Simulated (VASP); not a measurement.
# MnGa4: the relaxed cell at several levels, part 3 of 5

Aim: relax MnGa4 with several functionals and dispersion schemes, and compare the cells. The start is a computed cell from the Materials Project.

VASP 6.6.1, plane waves and PAW; the level of theory is named at each step.

Still holding for the runs below: The k-mesh is coarse for a metal.

So far. Step 4 (Magnetic order: antiferromagnetic, q = (1/2, 1/2, 1/2)): The energy lies +0.4 meV an atom from the first pattern. The run ends antiferromagnetic with a largest moment of 0.81 μB, and the mesh shows no gap. Step 5 (The orders side by side): The session goes on in the lowest magnetic state found: ferromagnetic. The next one lies 0.4 meV an atom higher. Differences this small don't decide the order on unrelaxed cells.

## Step 6: Relaxation with LDA

This step: LDA, spin-polarised from a ferromagnetic start; plane waves and PAW (Mn_pv, Ga_d) (VASP 6.6.1).

System of this step: MnGa4. Symmetry: Im-3m, No. 229, cubic system. Conventional cell: a = 5.544 Å, b = 5.544 Å, c = 5.544 Å, α = 90.00°, β = 90.00°, γ = 90.00°. Nearest to Mn lie 8 Ga at 2.40 Å. Nearest to Ga lie 2 Mn at 2.40 Å. Farther neighbours are not listed.

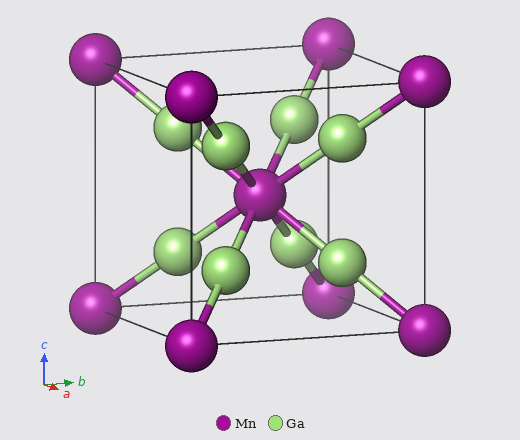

The cell of this step (manganese purple, gallium green). Some periodic images of atoms are drawn too.

Properties are meant for the cell that this level of theory prefers, so cell and atoms are relaxed first (ISIF = 3) until forces and stress are small; EDIFFG sets the threshold.

Contents of INCAR:

```
SYSTEM = MnGa4
PREC = Accurate
ENCUT = 520
EDIFF = 1E-06
NELM = 100
ISMEAR = -1
SIGMA = 0.05
LREAL = .FALSE.
ALGO = Normal
GGA = CA
NBANDS = 43
ISPIN = 2
MAGMOM = 0.37 -0.01 -0.01 -0.01 -0.01
LASPH = .TRUE.
LMAXMIX = 4
LORBIT = 11
LWAVE = .FALSE.
LCHARG = .FALSE.
KPAR = 8
IBRION = 2
NSW = 60
ISIF = 3
EDIFFG = -0.01
```

Contents of POSCAR:

```
MnGa4
1.0
   -2.7718643900      2.7718643900      2.7718643900
    2.7718643900     -2.7718643900      2.7718643900
    2.7718643900      2.7718643900     -2.7718643900
Mn Ga
1 4
Direct
    0.0000000000      0.0000000000      0.0000000000
    0.0000000000      0.0000000000      0.5000000000
    0.0000000000      0.5000000000      0.0000000000
    0.5000000000      0.0000000000      0.0000000000
    0.5000000000      0.5000000000      0.5000000000
```

Contents of KPOINTS:

```
Automatic mesh
0
Gamma
6 6 6
0 0 0
```

The projector-augmented-wave data sets are Mn_pv and Ga_d (PBE family, release 64).

Launch:

```sh
mpirun -np 8 vasp_std
```

What it wrote:

```text
[banner, memory and clock lines left out]
running    8 mpi-ranks, on    1 nodes
 distrk:  each k-point on    1 cores,    8 groups
 distr:  one band on    1 cores,    1 groups

 POSCAR found type information on POSCAR MnGa
 POSCAR found :  2 types and       5 ions
 [... a notice as in an earlier step ...]

 [... a notice as in an earlier step ...]

 LDA part: xc-table for (Slater(with rela. corr.)+CA(PZ))
 , standard interpolation
 POSCAR, INCAR and KPOINTS ok, starting setup
 FFT: planning ... GRIDC
 FFT: planning ... GRID_SOFT
 FFT: planning ... GRID
 WAVECAR not read
 entering main loop
       N       E                     dE             d eps       ncg     rms          rms(c)
DAV:   1     0.579039750554E+03    0.57904E+03   -0.31105E+04  2988   0.280E+03
DAV:   2     0.570055524669E+02   -0.52203E+03   -0.49887E+03  2784   0.620E+02
DAV:   3    -0.240673772169E+02   -0.81073E+02   -0.78415E+02  3077   0.191E+02
DAV:   4    -0.275266616669E+02   -0.34593E+01   -0.34281E+01  3318   0.434E+01
DAV:   5    -0.276169581547E+02   -0.90296E-01   -0.90214E-01  3719   0.658E+00    0.142E+01
DAV:   6    -0.319523308896E+02   -0.43354E+01   -0.19468E+01  2876   0.326E+01    0.246E+01
DAV:   7    -0.258684594741E+02    0.60839E+01   -0.10034E+01  2897   0.290E+01    0.383E+00
DAV:   8    -0.256807316575E+02    0.18773E+00   -0.10495E+00  3112   0.579E+00    0.127E+00
DAV:   9    -0.256710030007E+02    0.97287E-02   -0.96166E-02  3199   0.219E+00    0.876E-01
DAV:  10    -0.256713039014E+02   -0.30090E-03   -0.70916E-03  3479   0.622E-01    0.365E-01
DAV:  11    -0.256717707111E+02   -0.46681E-03   -0.82849E-04  3419   0.194E-01    0.230E-01
DAV:  12    -0.256727053573E+02   -0.93465E-03   -0.10102E-03  3127   0.205E-01    0.188E-01
DAV:  13    -0.256732717973E+02   -0.56644E-03   -0.78979E-04  2988   0.165E-01    0.101E-01
DAV:  14    -0.256733980952E+02   -0.12630E-03   -0.91673E-04  3141   0.167E-01    0.569E-02
DAV:  15    -0.256734410385E+02   -0.42943E-04   -0.26074E-04  2880   0.109E-01    0.193E-02
DAV:  16    -0.256734454164E+02   -0.43779E-05   -0.90356E-06  2805   0.203E-02    0.528E-03
DAV:  17    -0.256734457461E+02   -0.32973E-06   -0.13852E-06  1957   0.537E-03
   1 F= -.25673446E+02 E0= -.25664768E+02  d E =-.256734E+02  mag=     0.3323
 curvature:   0.00 expect dE= 0.000E+00 dE for cont linesearch  0.000E+00
 trial: gam= 0.00000 g(F)=  0.101E-57 g(S)=  0.214E+00 ort = 0.000E+00 (trialstep = 0.100E+01)
 search vector abs. value=  0.214E+00
 bond charge predicted
       N       E                     dE             d eps       ncg     rms          rms(c)
DAV:   1    -0.336444158180E+02   -0.79710E+01   -0.70047E+01  2912   0.894E+01    0.256E+01
DAV:   2    -0.509761431141E+02   -0.17332E+02   -0.78036E+01  2836   0.742E+01    0.484E+01
DAV:   3    -0.260452399454E+02    0.24931E+02   -0.41051E+01  2873   0.696E+01    0.763E+00
DAV:   4    -0.260465181049E+02   -0.12782E-02   -0.46890E+00  3133   0.114E+01    0.490E+00
DAV:   5    -0.257939774210E+02    0.25254E+00   -0.90437E-01  3022   0.734E+00    0.421E+00
DAV:   6    -0.257229979622E+02    0.70979E-01   -0.85015E-02  3062   0.246E+00    0.176E+00
DAV:   7    -0.257219585241E+02    0.10394E-02   -0.86022E-03  3187   0.689E-01    0.142E+00
DAV:   8    -0.257158764594E+02    0.60821E-02   -0.73701E-03  3043   0.741E-01    0.301E-01
DAV:   9    -0.257157849188E+02    0.91541E-04   -0.10009E-03  3605   0.164E-01    0.139E-01
DAV:  10    -0.257158176866E+02   -0.32768E-04   -0.73435E-05  3092   0.506E-02    0.147E-01
DAV:  11    -0.257157735451E+02    0.44141E-04   -0.89537E-05  2909   0.694E-02    0.239E-01
DAV:  12    -0.257157848510E+02   -0.11306E-04   -0.48601E-05  3092   0.520E-02    0.339E-01
DAV:  13    -0.257157877563E+02   -0.29053E-05   -0.39586E-06  2345   0.121E-02    0.341E-01
DAV:  14    -0.257155995512E+02    0.18821E-03   -0.11959E-03  2919   0.259E-01    0.109E-01
DAV:  15    -0.257156049768E+02   -0.54256E-05   -0.12042E-04  3130   0.789E-02    0.706E-02
DAV:  16    -0.257156104637E+02   -0.54869E-05   -0.39165E-05  2587   0.469E-02    0.305E-02
DAV:  17    -0.257156102493E+02    0.21439E-06   -0.41524E-06  2293   0.157E-02
   2 F= -.25715610E+02 E0= -.25704135E+02  d E =-.421645E-01  mag=    -0.0018
[...]
3 F= -.25741048E+02 E0= -.25729160E+02  d E =-.676025E-01  mag=    -0.0094
 curvature:  -0.30 expect dE=-0.708E-04 dE for cont linesearch -0.708E-04
 ZBRENT: interpolating
 opt :   0.6432  next Energy=   -25.741112 (dE=-0.677E-01)
 bond charge predicted
       N       E                     dE             d eps       ncg     rms          rms(c)
DAV:   1    -0.257438523016E+02   -0.28048E-02   -0.24136E-02  2900   0.178E+00    0.518E-01
DAV:   2    -0.257606396051E+02   -0.16787E-01   -0.41799E-02  2880   0.165E+00    0.154E+00
DAV:   3    -0.257411989065E+02    0.19441E-01   -0.25402E-02  2872   0.137E+00    0.104E-01
DAV:   4    -0.257410997292E+02    0.99177E-04   -0.12983E-03  3308   0.221E-01    0.363E-02
DAV:   5    -0.257410836775E+02    0.16052E-04   -0.77296E-05  2846   0.847E-02    0.245E-02
DAV:   6    -0.257410869154E+02   -0.32380E-05   -0.95322E-06  2986   0.224E-02    0.244E-02
DAV:   7    -0.257410842858E+02    0.26296E-05   -0.94235E-07  1794   0.732E-03    0.228E-02
DAV:   8    -0.257410676539E+02    0.16632E-04   -0.32438E-05  2652   0.376E-02    0.148E-02
DAV:   9    -0.257410649291E+02    0.27248E-05   -0.22737E-05  2698   0.255E-02    0.655E-03
DAV:  10    -0.257410654099E+02   -0.48080E-06   -0.39090E-06  2015   0.126E-02
   4 F= -.25741065E+02 E0= -.25729193E+02  d E =-.676197E-01  mag=    -0.0006
 curvature:  -0.27 expect dE=-0.936E-05 dE for cont linesearch -0.936E-05
 trial: gam= 0.00000 g(F)=  0.208E-56 g(S)=  0.343E-04 ort =-0.271E-02 (trialstep = 0.929E+00)
 search vector abs. value=  0.343E-04
 reached required accuracy - stopping structural energy minimisation
```

Run time: 88 s. Hardware: 8 MPI ranks of AMD EPYC 7R43, shared host; peak memory 2 GiB.

From OUTCAR (step 6):

```text
   k-points           NKPTS =     16   k-points in BZ     NKDIM =     16   number of bands    NBANDS=     43

   ENCUT  =  520.0 eV  38.22 Ry    6.18 a.u.   8.93  8.93  8.93*2*pi/ulx,y,z

   NELECT =      65.0000    total number of electrons

 E-fermi :   6.5128

 spin component 1
 k-point     1 :       0.0000    0.0000    0.0000
  band No.  band energies     occupation
    ...
     31       5.2112      1.00000
     32       5.2112      1.00000
     33       5.2112      1.00000
     34       5.2570      1.00000
     35       5.2570      1.00000
     36       8.1250      0.00000
     37       8.1250      0.00000
     38       8.1250      0.00000
     39      10.3913      0.00000
     40      10.9033      0.00000
    ...

 k-point     2 :       0.1667    0.0000    0.0000
  band No.  band energies     occupation
    ...
     31       4.6033      1.00000
     32       4.7970      1.00000
     33       5.8711      1.00000
     34       5.9759      0.99998
     35       6.1960      0.99823
     36       8.3758      0.00000
     37       8.6021      0.00000
     38       8.7727      0.00000
     39      11.2489      0.00000
     40      11.4296      0.00000
    ...

  Total        0.0344290      0.0344290      0.0344290     -0.0000000      0.0000000      0.0000000
  in kB        0.6814330      0.6814330      0.6814330     -0.0000000      0.0000000      0.0000000
  external PRESSURE =       0.6814330 kB  Pullay stress =       0.0000000 kB

 POSITION                                       TOTAL-FORCE (eV/Angst)
 -----------------------------------------------------------------------------------
      0.00000      0.00000      0.00000         0.000000     -0.000000      0.000000
     -1.36255      4.08766      1.36255        -0.000000      0.000000      0.000000
      1.36255      4.08766      1.36255        -0.000000      0.000000      0.000000
     -1.36255      1.36255      1.36255         0.000000      0.000000     -0.000000
      1.36255      1.36255      1.36255         0.000000     -0.000000     -0.000000
 -----------------------------------------------------------------------------------
    total drift:                                0.000000      0.000000     -0.000000

  FREE ENERGIE OF THE ION-ELECTRON SYSTEM (eV)
  ---------------------------------------------------
  free  energy   TOTEN  =       -25.7410654099 eV

  energy  without entropy=      -25.7173196468  energy(sigma->0) =      -25.72919253

 reached required accuracy - stopping structural energy minimisation

 magnetization (x)
# of ion       s       p       d       tot
------------------------------------------
    1       -0.000  -0.000  -0.000  -0.000
    2        0.000  -0.000   0.000   0.000
    3        0.000  -0.000   0.000   0.000
    4        0.000  -0.000   0.000   0.000
    5        0.000  -0.000   0.000   0.000
--------------------------------------------------
tot          0.000  -0.000  -0.000  -0.000

[... 4 parts as in an earlier step ...]

[... 16 further parts left out ...]
```

The moments of the start collapse, so the state is non-magnetic. The run keeps the 48 symmetry operations of its start, so it cannot find a distortion of lower symmetry.

The steps of the relaxation:

```tsv
step	energy less that of the first step (eV)	largest force (eV/Å)	pressure (GPa)	volume (Å³)
1	0.0000	0.0000	-5.11	85.19
2	-0.0422	0.0000	3.62	78.66
3	-0.0676	0.0000	-0.18	81.07
4	-0.0676	0.0000	0.07	80.95
```

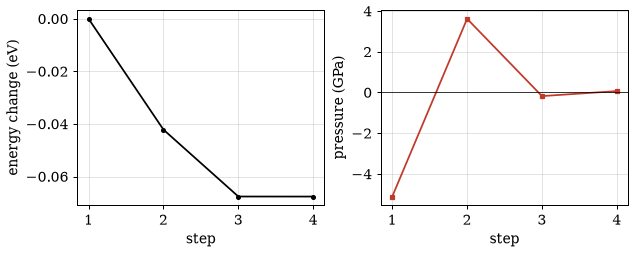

Energy and pressure along the relaxation.

```tsv
conventional cell, symmetrised	before	after	change
a (Å)	5.544	5.450	-1.7 %
b (Å)	5.544	5.450	-1.7 %
c (Å)	5.544	5.450	-1.7 %
volume (Å³/atom)	17.04	16.19	-5.0 %
```

Final coordinates:

```xyz
5
Lattice="-2.7251 2.7251 2.7251 2.7251 -2.7251 2.7251 2.7251 2.7251 -2.7251" Properties=species:S:1:pos:R:3 pbc="T T T"
Mn    0.0000    0.0000    0.0000
Ga    1.3626    1.3626   -1.3626
Ga    1.3626   -1.3626    1.3626
Ga   -1.3626    1.3626    1.3626
Ga    1.3626    1.3626    1.3626
```

Numbers from this step:

```yaml
electrons: 65
bands: 43
irreducible_k_points: 16
free_energy_toten: -25.74 eV
energy_at_zero_smearing: -25.73 eV
fermi_energy: 6.513 eV
pressure: 0.06814 GPa
moment_of_the_cell_from_the_last_line_of_the_log: 0 μB
scf_cycles_over_all_ionic_steps: 54
```

The spin moment in the PAW sphere vanishes on all atoms.

It ends with forces that vanish by symmetry and a pressure of 0.07 GPa. The conventional cell has a = 5.450 Å. The moments are lost on the way, which shrinks a magnet's cell; a magnetic solution may have been missed.

[end of part 3 of 5]

[Lines on the potential files, build, host, timing and source positions are cut from VASP's logs without a mark.]

[Logs are printed without paths, hosts, clocks, repeated set-up lines and the standing remarks that a program may print on its own settings, such as how far it seeks lower states.]

[Hosts, paths, dates, database ids (printed as entryN), source tags and the programs' standing remarks are cut or masked in the printed files.]

[A measured line is paired with the nearest computed mode of its activity, which favours agreement.]

[In band tables of VASP the shares of atoms and orbitals are scaled to a sum of 1 inside the atoms' spheres.]
